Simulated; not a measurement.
## EuBPd3: which magnetic order is lowest

Wanted: the moments of EuBPd3 and the energy of each order that was tried.

Main program and level: unnamed code; r²SCAN with U = 3 eV on Eu f; plane-wave spin-polarised DFT, collinear, default PAW files, self-consistent single point.

## Step 1: The starting structure

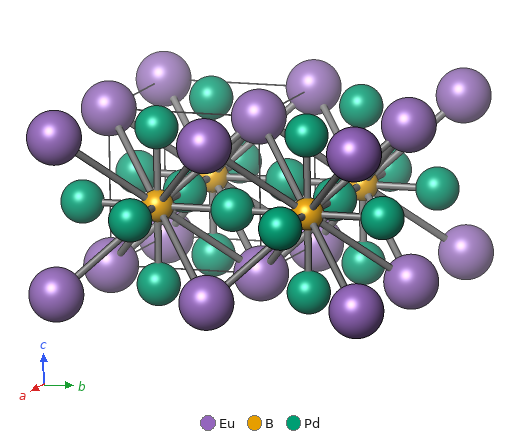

The cell as given, slightly off an axis (europium purple, boron orange, palladium teal). 2×2×1 cells are drawn. Some periodic images of atoms are drawn too.

## Step 2: Run 1 (ferro +)

The density is converged from the given moments; the state reached depends on that start.

All moments start parallel, the simplest order.

Input file input.yaml:

```yaml
crystal:
  lattice:
    - [4.196, 0.0, 0.0]
    - [0.0, 4.196, 0.0]
    - [0.0, 0.0, 4.196]
  atoms:
    - { symbol: Eu, position: [0.0, 0.0, 0.0], spin: 7.0 }
    - { symbol: B, position: [0.5, 0.5, 0.5] }
    - { symbol: Pd, position: [0.0, 0.5, 0.5] }
    - { symbol: Pd, position: [0.5, 0.0, 0.5] }
    - { symbol: Pd, position: [0.5, 0.5, 0.0] }
magnetization:
  spin_polarized: true
kpoints:
  mp_grid: { grid: [8, 8, 8] }
hamiltonian:
  xc: r2scan
  hubbard: { sites: [{ species: Eu, l: f, u_eff: 3.0 }] }
scf:
  occupations: { method: fermi_dirac, width: 0.15 }
  lower_state_search: "off"
checkpoint:
  write: ground.run
  compress: false
  write_wavefunctions: false
  write_every: 100000
```

Started as:

```sh
dft run input.yaml --threads 4 --pin off --max-ram 8192MiB --backend cpu --events-out ev --progress --plain --runs-dir out
```

Numbers of over 12 decimals in the logs are rounded to 6 here.

What it wrote:

```text
Eu: projections on atomic orbitals take those of the free atom [Kr 4d10] 4f7 5s2 5p6 5d0 6s2, of charge +0.00 (hamiltonian.pseudopotentials.projection_atoms); the dataset's partial waves leave at most 1.0e-3 of an orbital's norm unspanned inside its sphere
B: projections on atomic orbitals take those of the free atom [He] 2s2 2p1, of charge +0.00 (hamiltonian.pseudopotentials.projection_atoms); the dataset's partial waves leave at most 3.0e-9 of an orbital's norm unspanned inside its sphere
Pd: projections on atomic orbitals take those of the free atom [Ar 3d10] 4s2 4p6 4d10, of charge +0.00 (hamiltonian.pseudopotentials.projection_atoms); the dataset's partial waves leave at most 1.0e-5 of an orbital's norm unspanned inside its sphere
band count auto-derived: 50, from the close of a first SCF at 49 (N_el = 74.0; filled up to band 37; 49 by the electrons, moments and atoms)
Engine: dft, aarch64-unknown-linux-gnu
Pseudopotentials: kind: paw
Pseudopotential: Eu, paw, valence charge 17, recommended cutoff 500 eV (meta_gga), Eu.paw
Pseudopotential: B, paw, valence charge 3, recommended cutoff 500 eV (meta_gga), B.paw
Pseudopotential: Pd, paw, valence charge 18, recommended cutoff 500 eV (meta_gga), Pd.paw
Functional definition: r2SCAN
  parameter k0 = 0.174
  parameter k1 = 0.065
  parameter a1 = 4.9479
  exchange = r2scan_x(k0 = k0, k1 = k1, a1 = a1)
  correlation = r2scan_c
Crystal: 5 atoms, lattice volume = 73.877 Å³
Basis set: ecut = 500 eV, 1863 PW (Γ), exchange–correlation on 128×128×128 points (64 copies of the dense FFT grid, shifted against one another)
Bands: 49, of which v1, the nominal top of the filled ones, is band 37 counted from 1 (36 counted from 0)
Symmetry: 48 space group operations
Space group: Pm-3m (ITA 221), of the structure as read, at distance tolerance 4.2e-5 Å
Magnetic group: BNS 221.92 (UNI 1594), of the structure as read, at distance tolerance 4.2e-5 Å
k-points: 35 of 512
Non-local potential: Eu, projectors of the file, l = 0: 3, l = 1: 2, l = 2: 2, l = 3: 3
Non-local potential: B, projectors of the file, l = 0: 2, l = 1: 2, l = 2: 1
Non-local potential: Pd, projectors of the file, l = 0: 2, l = 1: 2, l = 2: 2, l = 3: 1
PAW form: soft (Blöchl's): semilocal exchange-correlation on the pseudo side does not see the compensation charge
PAW frozen core: Eu, regenerated for the run's functional (the file was generated under x = pbe(κ = 0.804, μ = 0.219515), c = pbe(β = 0.066725))
PAW frozen core: B, regenerated for the run's functional (the file was generated under x = pbe(κ = 0.804, μ = 0.219515), c = pbe(β = 0.066725))
PAW frozen core: Pd, regenerated for the run's functional (the file was generated under x = pbe(κ = 0.804, μ = 0.219515), c = pbe(β = 0.066725))
PAW one-centre angular grid: Eu, 2702 points (default); XC on 160 Gauss nodes
PAW one-centre angular grid: B, 302 points (default); XC on 160 Gauss nodes
PAW one-centre angular grid: Pd, 590 points (default); XC on 160 Gauss nodes
Initial density: superposition of atomic densities (chi_scale 0.1, normalization cell)
Starting moments: Σ|m| = 7 μB on 1 of 5 sites
Initial wavefunctions: pseudopotential atomic-orbital guess
Functional: x = r2scan, c = r2scan; τ floored in thin density (d = 2e-4 eV/Å³)
SCF iter   1: F=-29860.061010 eV  HF=-29900.762118 eV  |F-HF|=4.07e1  |Δ(HF+E_count)|=         —  Δρ=2.63e-1 (↑2.63e-1 ↓2.02e-1)  dr2=5.04e1  dr2_τ=6.39e-1  dr2_m=2.91e1  M=7.501 μB ∫|m|=8.000 μB  β_m=1.00  ethr=3.10e-3  ⟨swp⟩=6.2  Hψ=12366  notcnv=0
preconditioner: auto → Kerker (q_TF=auto, 2.729 Å⁻¹)  [metal: Δε(μ)=0.004 eV  Ē_g=9.116 eV  σ=0.150 eV  W_gap=0.01  n_scr=26 (ndim 8)  ℏωp=29.9 eV  f_vac=0.000  D(μ)=3.64/eV (n_scr^D=26)]
spin=Collinear: Kerker preconditioning applied to the charge; magnetization (m = ρ↑ − ρ↓) channel mixes plain (no charge-response kernel on spin).
SCF iter   2: F=-29890.924793 eV  HF=-29885.766502 eV  |F-HF|=5.16e0  |Δ(HF+E_count)|=    1.50e1  Δρ=6.37e-2 (↑6.37e-2 ↓4.70e-2)  dr2=7.31e0  dr2_τ=1.73e-1  dr2_m=9.39e-1  M=7.252 μB ∫|m|=7.443 μB  β_m=1.00  ethr=3.10e-3  ⟨swp⟩=3.7  Hψ=9103  notcnv=0  defer=3  κ⁻¹=1.0e0(r=1)
SCF iter   3: F=-29895.138034 eV  HF=-29887.871503 eV  |F-HF|=7.27e0  |Δ(HF+E_count)|=    2.11e0  Δρ=2.00e-2 (↑2.00e-2 ↓1.46e-2)  dr2=7.16e-1  dr2_τ=3.06e-2  dr2_m=3.44e-2  M=7.245 μB ∫|m|=7.331 μB  β_m=1.00  ethr=3.10e-3  ⟨swp⟩=3.4  Hψ=6959  notcnv=0  defer=87  κ⁻¹=4.8e-3(r=2)
SCF iter   4: F=-29895.624925 eV  HF=-29891.894378 eV  |F-HF|=3.73e0  |Δ(HF+E_count)|=    4.02e0  Δρ=1.23e-2 (↑1.23e-2 ↓1.10e-2)  dr2=2.97e-1  dr2_τ=8.15e-3  dr2_m=5.28e-3  M=7.226 μB ∫|m|=7.296 μB  β_m=1.00  ethr=9.68e-4  ⟨swp⟩=2.8  Hψ=6863  notcnv=0  defer=97  κ⁻¹=5.6e-4(r=3)
SCF iter   5: F=-29895.638425 eV  HF=-29894.120557 eV  |F-HF|=1.52e0  |Δ(HF+E_count)|=    2.23e0  Δρ=2.33e-2 (↑2.33e-2 ↓2.95e-3)  dr2=2.62e-1  dr2_τ=4.19e-3  dr2_m=1.09e-1  M=7.011 μB ∫|m|=7.084 μB  β_m=0.30  ethr=4.01e-4  ⟨swp⟩=3.0  Hψ=7515  notcnv=0  defer=137  κ⁻¹=2.8e-4(r=4)
SCF iter   6: F=-29895.972496 eV  HF=-29894.937011 eV  |F-HF|=1.04e0  |Δ(HF+E_count)|=   8.16e-1  Δρ=7.55e-3 (↑7.55e-3 ↓2.38e-3)  dr2=1.81e-2  dr2_τ=1.88e-3  dr2_m=1.24e-2  M=7.104 μB ∫|m|=7.173 μB  β_m=1.00  ethr=3.54e-4  ⟨swp⟩=2.0  Hψ=6333  notcnv=0  defer=181  κ⁻¹=1.1e-5(r=5)
SCF iter   7: F=-29896.008625 eV  HF=-29895.538010 eV  |F-HF|=4.71e-1  |Δ(HF+E_count)|=   6.01e-1  Δρ=7.54e-3 (↑7.54e-3 ↓1.93e-3)  dr2=3.73e-2  dr2_τ=1.56e-3  dr2_m=7.19e-3  M=7.058 μB ∫|m|=7.130 μB  β_m=0.30  ethr=2.44e-5  ⟨swp⟩=2.5  Hψ=6555  notcnv=0  defer=186  κ⁻¹=1.1e-5(r=6)
SCF iter   8: F=-29895.910207 eV  HF=-29895.825575 eV  |F-HF|=8.46e-2  |Δ(HF+E_count)|=   2.88e-1  Δρ=1.24e-2 (↑1.24e-2 ↓1.90e-3)  dr2=1.40e-1  dr2_τ=7.80e-4  dr2_m=2.55e-2  M=6.986 μB ∫|m|=7.061 μB  β_m=1.20  ethr=2.44e-5  ⟨swp⟩=2.5  Hψ=5699  notcnv=0  defer=186
Mixer restart at iter 8: flushing history
spin-set hold released at iteration 8 (site moments contracting): the magnetisation degrees of freedom join the quasi-Newton model from the next iteration; the mixer history was flushed
SCF iter   9: F=-29896.027865 eV  HF=-29896.028208 eV  |F-HF|=3.43e-4  |Δ(HF+E_count)|=   2.03e-1  Δρ=1.25e-2 (↑1.25e-2 ↓4.73e-3)  dr2=4.39e-2  dr2_τ=1.69e-3  dr2_m=4.93e-2  M=7.107 μB ∫|m|=7.180 μB  β_m=1.20  ethr=2.44e-5  ⟨swp⟩=2.6  Hψ=6857  notcnv=0  defer=182  κ⁻¹=1.0e0(r=1)
[...]
SCF iter  15: F=-29896.077130 eV  HF=-29896.077053 eV  |F-HF|=7.75e-5  |Δ(HF+E_count)|=   2.84e-5  Δρ=2.49e-5 (↑2.49e-5 ↓2.14e-5)  dr2=7.95e-7  dr2_τ=1.02e-7  dr2_m=1.62e-7  M=7.057 μB ∫|m|=7.133 μB  β_m=1.20  ethr=1.19e-7  ⟨swp⟩=2.0  Hψ=4070  notcnv=0  defer=202  κ⁻¹=8.1e-8(r=7)
SCF iter  16: F=-29896.077135 eV  HF=-29896.077110 eV  |F-HF|=2.42e-5  |Δ(HF+E_count)|=   5.76e-5  Δρ=4.80e-5 (↑4.80e-5 ↓1.22e-5)  dr2=1.57e-6  dr2_τ=1.72e-8  dr2_m=3.94e-7  M=7.056 μB ∫|m|=7.133 μB  β_m=1.20  ethr=1.07e-9  ⟨swp⟩=3.0  Hψ=5381  notcnv=0  defer=202  κ⁻¹=5.9e-8(r=8)
SCF iter  17: F=-29896.077136 eV  HF=-29896.077132 eV  |F-HF|=3.39e-6  |Δ(HF+E_count)|=   2.19e-5  Δρ=3.92e-5 (↑3.92e-5 ↓8.50e-6)  dr2=1.52e-6  dr2_τ=5.90e-9  dr2_m=1.97e-7  M=7.056 μB ∫|m|=7.132 μB  β_m=1.20  ethr=1.07e-9  ⟨swp⟩=3.0  Hψ=6081  notcnv=0  defer=202  κ⁻¹=5.1e-7(r=8)
SCF iter  18: F=-29896.077137 eV  HF=-29896.077132 eV  |F-HF|=4.74e-6  |Δ(HF+E_count)|=   1.51e-7  Δρ=4.38e-6 (↑4.38e-6 ↓4.03e-6)  dr2=4.26e-8  dr2_τ=2.76e-9  dr2_m=3.46e-9  M=7.056 μB ∫|m|=7.132 μB  β_m=1.20  ethr=1.35e-10  ⟨swp⟩=6.6  Hψ=12485  notcnv=0  κ⁻¹=1.9e-6(r=8)
SCF iter  19: F=-29896.077137 eV  HF=-29896.077136 eV  |F-HF|=9.09e-7  |Δ(HF+E_count)|=   4.22e-6  Δρ=2.62e-6 (↑2.62e-6 ↓1.82e-6)  dr2=5.98e-9  dr2_τ=1.13e-9  dr2_m=1.88e-9  M=7.056 μB ∫|m|=7.132 μB  β_m=1.20  ethr=5.76e-11  ⟨swp⟩=4.4  Hψ=9470  notcnv=0  κ⁻¹=9.3e-6(r=8)
SCF iter  20: F=-29896.077137 eV  HF=-29896.077137 eV  |F-HF|=6.15e-8  |Δ(HF+E_count)|=   1.04e-6  Δρ=2.67e-6 (↑2.67e-6 ↓1.09e-6)  dr2=7.02e-9  dr2_τ=4.91e-11  dr2_m=7.72e-10  M=7.056 μB ∫|m|=7.132 μB  β_m=1.20  ethr=8.08e-12  ⟨swp⟩=5.1  Hψ=11229  notcnv=0  κ⁻¹=3.2e-6(r=8)
SCF iter  21: F=-29896.077137 eV  HF=-29896.077137 eV  |F-HF|=1.14e-8  |Δ(HF+E_count)|=   5.33e-8  Δρ=4.12e-6 (↑4.12e-6 ↓6.18e-7)  dr2=1.52e-8  dr2_τ=2.55e-11  dr2_m=2.45e-9  M=7.056 μB ∫|m|=7.132 μB  ethr=8.08e-12  ⟨swp⟩=3.1  Hψ=6122  notcnv=0
SCF 1, on 49 bands, converged in 21 iterations: F = -29896.077137 eV; the run's SCF on all bands comes behind
  greatest PAW one-centre occupation: 1.003 electrons in one spin orbital (limit 2), on the Pd atom at site 4 (counted from 0), in its partial waves of l = 0
The result of the SCF on 49 bands, without forces or a stress, told ahead of the SCF on all bands, whose result is the run's:
SCF converged after 21 iterations
Magnetization: 7.0562 μB (40.5281 up, 33.4719 down)
Absolute magnetization: 7.1398 μB (∫|ρ↑−ρ↓|, with the PAW one-centre terms)
Spin contamination: 0.1786 ħ² per cell (⟨S²⟩ above its minimum at these occupations)
Per-site moments (μB) at R_I (Å): [(6.817077, 1.223896), (0.000772116, 0.865425), (-0.00614916, 0.865425), (-0.00614916, 0.865425), (-0.00614916, 0.865425)]
Free energy (F): -29896.077137 eV
Harris-Foulkes:  -29896.077137 eV  (|F-HF|=1.14e-8)
Internal energy: -29895.835392 eV  (E = F + TS)
E sigma→0 (E₀):  -29895.956265 eV
Entropy (-TS):   -0.241745 eV (-48.349 meV/atom)
Fermi energy:    19.034372 eV
--- Per-component energies (eV) ---
  E_band       = -420.033645
  E_kinetic    = 1960.090113
  E_local      = -7353.347735  (includes V_loc(G=0)·N_el)
  E_nonlocal   = 1135.408952
  E_hartree    = 3012.203467
  E_xc         = -689.410752
  E_vxc        = -974.802501  (∫ρ·V_xc dr)
  E_hubbard    = 0.204954  (on-site DFT+U / exact-exchange correction)
  E_vhub       = -9.962272  (the Hubbard potential's part of the band-sum identity)
  E_paw        = -17805.019997  (= ΣΔE_a)
  E_vpaw       = -1269.593820  (= ΣTr[D̂ρ^β])
  E_aug_tail   = 0.000335  (compensation charges beyond the density's cutoff)
  E_vtau       = 67.769204  (kinetic-family band-sum trace: ∫τ·v_τ [+ j·A + Jᵃ·Aᵃ] dr)
  E_ewald      = -10154.870770
  E_core_change = -1.093958  (= ΣΔE_core)
  E_smearing   = -0.241745  (= −TS)
  E_closure    = 0.000000  (closes the sum)
  Σ components = -29896.077137   (vs F -29896.077137, Δ=0.00e0)
--- Band table (eV; the first three rows and the last of 70) ---
  k-point 0 ↑: bands = [... 33 lower, 17.1440, 17.1440, 18.0729, 18.1636, 18.1636, 18.1636, 18.3865, 18.3865, ... 8 higher]
  k-point 1 ↑: bands = [... 33 lower, 17.8348, 17.8348, 18.0863, 18.1803, 18.1829, 18.1829, 18.3689, 18.5035, ... 8 higher]
  k-point 2 ↑: bands = [... 33 lower, 18.1173, 18.1302, 18.1302, 18.2206, 18.2316, 18.2316, 18.3257, 18.9755, ... 8 higher]
  k-point 34 ↓: bands = [... 33 lower, 19.7931, 19.7931, 20.9191, 20.9191, 20.9191, 26.5204, 26.5204, 26.9986, ... 8 higher]
Of that result alone: this state was not tested for a lower state beside it, because the mixer in use, unlike msr1, does not test its closes by its own steps (another_mixer; see scf.mixing.algorithm and scf.lower_state_search)
Bands: 50, of which v1, the nominal top of the filled ones, is band 37 counted from 1 (36 counted from 0)
Initial density: handed on by an earlier stage of this run
Starting moments: Σ|m| = 7 μB on 1 of 5 sites; this step starts from the density that it was given
iter 1 solved again at ethr=3.22e-8 eV; its pass at ethr=3.10e-3 eV (dr2=2.38e-5 eV) is discarded
SCF iter   1: F=-29896.077137 eV  HF=-29896.077137 eV  |F-HF|=1.13e-8  |Δ(HF+E_count)|=         —  Δρ=4.18e-6 (↑4.18e-6 ↓6.40e-7)  dr2=1.54e-8  dr2_τ=3.08e-11  dr2_m=2.61e-9  M=7.056 μB ∫|m|=7.132 μB  β_m=1.20  ethr=3.22e-8  ⟨swp⟩=3.8  Hψ=24073  notcnv=0
preconditioner: auto → Kerker (q_TF=auto, 2.729 Å⁻¹)  [metal: Δε(μ)=0.013 eV  Ē_g=11.276 eV  σ=0.150 eV  W_gap=0.02  n_scr=26 (ndim 8)  ℏωp=29.9 eV  f_vac=0.000  D(μ)=3.27/eV (n_scr^D=26)]
spin=Collinear: Kerker preconditioning applied to the charge; magnetization (m = ρ↑ − ρ↓) channel mixes plain (no charge-response kernel on spin).
SCF iter   2: F=-29896.077137 eV  HF=-29896.077137 eV  |F-HF|=1.44e-9  |Δ(HF+E_count)|=   2.18e-7  Δρ=2.03e-6 (↑1.08e-6 ↓2.03e-6)  dr2=1.28e-9  dr2_τ=1.16e-10  dr2_m=1.50e-9  M=7.056 μB ∫|m|=7.132 μB  ethr=2.08e-11  ⟨swp⟩=5.9  Hψ=10817  notcnv=0
SCF 2 converged in 2 iterations: F = -29896.077137 eV  dr2 = 1.28e-9
this state was not tested for a lower state beside it, because the mixer in use, unlike msr1, does not test its closes by its own steps (another_mixer; see scf.mixing.algorithm and scf.lower_state_search)
SCF converged after 23 iterations (21 of them on 49 bands)
Magnetization: 7.0562 μB (40.5281 up, 33.4719 down)
Absolute magnetization: 7.1397 μB (∫|ρ↑−ρ↓|, with the PAW one-centre terms)
Spin contamination: 0.1786 ħ² per cell (⟨S²⟩ above its minimum at these occupations)
Per-site moments (μB) at R_I (Å): [(6.817059, 1.223896), (0.000771, 0.865425), (-0.00614943, 0.865425), (-0.00614943, 0.865425), (-0.00614943, 0.865425)]
Free energy (F): -29896.077137 eV
Harris-Foulkes:  -29896.077137 eV  (|F-HF|=1.44e-9)
Internal energy: -29895.835382 eV  (E = F + TS)
E sigma→0 (E₀):  -29895.956260 eV
Entropy (-TS):   -0.241755 eV (-48.351 meV/atom)
Fermi energy:    19.034375 eV
--- Per-component energies (eV) ---
  E_band       = -420.033367
  E_kinetic    = 1960.090512
  E_local      = -7353.346435  (includes V_loc(G=0)·N_el)
  E_nonlocal   = 1135.407894
  E_hartree    = 3012.202681
  E_xc         = -689.410885
  E_vxc        = -974.802701  (∫ρ·V_xc dr)
  E_hubbard    = 0.204978  (on-site DFT+U / exact-exchange correction)
  E_vhub       = -9.962269  (the Hubbard potential's part of the band-sum identity)
  E_paw        = -17805.019735  (= ΣΔE_a)
  E_vpaw       = -1269.593795  (= ΣTr[D̂ρ^β])
  E_aug_tail   = 0.000335  (compensation charges beyond the density's cutoff)
  E_vtau       = 67.769219  (kinetic-family band-sum trace: ∫τ·v_τ [+ j·A + Jᵃ·Aᵃ] dr)
  E_ewald      = -10154.870770
  E_core_change = -1.093958  (= ΣΔE_core)
  E_smearing   = -0.241755  (= −TS)
  E_closure    = -0.000000  (closes the sum)
  Σ components = -29896.077137   (vs F -29896.077137, Δ=0.00e0)
--- Band table (eV; the first three rows and the last of 70) ---
  k-point 0 ↑: bands = [... 33 lower, 17.1440, 17.1440, 18.0729, 18.1637, 18.1637, 18.1637, 18.3866, 18.3866, ... 9 higher]
  k-point 1 ↑: bands = [... 33 lower, 17.8348, 17.8348, 18.0864, 18.1804, 18.1829, 18.1829, 18.3689, 18.5035, ... 9 higher]
  k-point 2 ↑: bands = [... 33 lower, 18.1174, 18.1302, 18.1302, 18.2206, 18.2317, 18.2317, 18.3258, 18.9755, ... 9 higher]
  k-point 34 ↓: bands = [... 33 lower, 19.7931, 19.7931, 20.9191, 20.9191, 20.9191, 26.5204, 26.5204, 26.9987, ... 9 higher]
Occupation matrices written to <dir>
```

Elapsed: 20 s, on 4 threads of Arm Neoverse V2, shared host; peak memory 0.75 GiB; 74 s of CPU time.

The column dr2 measures how far the density is from self-consistency, as an energy; F and HF (Harris–Foulkes) agree once it is small.

Site moment by atom:

```tsv
atom	site moment (μB)
Eu1	6.82
B2	0.00
Pd3	-0.01
Pd4	-0.01
Pd5	-0.01
```

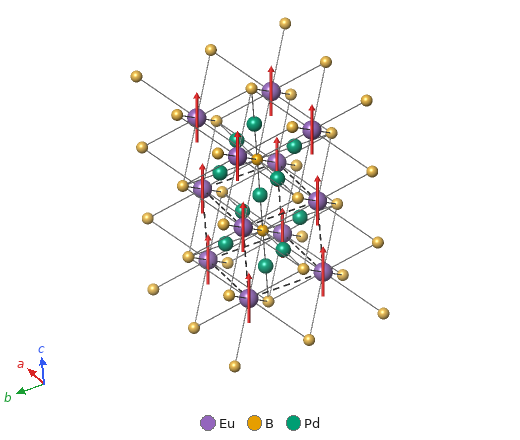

Site moment as arrows, the longest 6.82 μB. Up and down stand for the sign. Arrows give size and sign along the axis of quantisation, drawn up and down the page. 1×1×2 cells are drawn. Some periodic images of atoms are drawn too.

The run ends ferromagnetic, with moments up to 6.82 μB.

(Continued in part 2 of 2.)

[Logs and program files are shortened in this print: banners, set-up blocks, solver, clock and traceback lines can be left out without a mark of their own.]

[Logs are printed without paths, hosts, clocks, repeated set-up lines and the standing remarks that a program may print on its own settings, such as how far it seeks lower states.]

[Hosts, paths, dates, database ids (printed as entryN), source tags and the programs' standing remarks are cut or masked in the printed files.]

[Where a cell is said to come from a database of computed structures, the database is the Materials Project.]
